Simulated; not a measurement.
# BiSCl seen along its three axes

BiSCl in the orthorhombic space group Pnma; a = 7.676 Å, b = 3.952 Å and c = 10.120 Å. The picture shows the structure after relaxing cell and atoms with PBEsol.

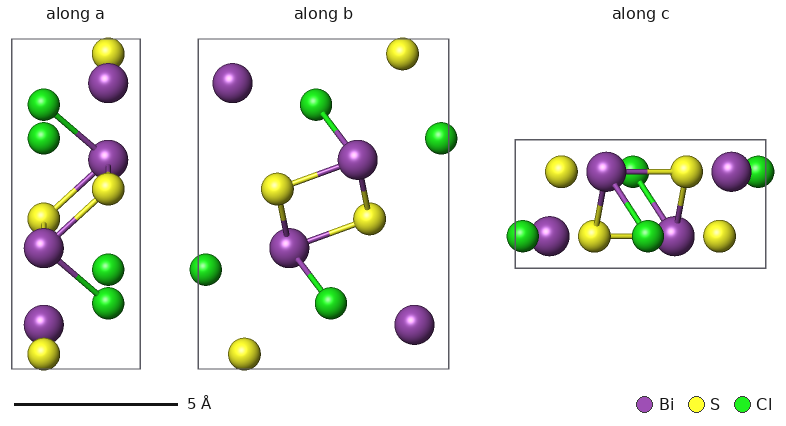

All three outlines are rectangles: b and c (3.95 by 10.12 Å) down a, a and c (7.68 by 10.12 Å) down b and a and b (7.68 by 3.95 Å) down c.

Whether BiSCl takes this structure at room conditions isn't tested here.

Run time: 5.3 min on 1 thread of Arm Neoverse N1, shared host (cell relaxation, PBEsol, BiSCl, 12 atoms, k-mesh 4×7×3, cutoff 420 eV).
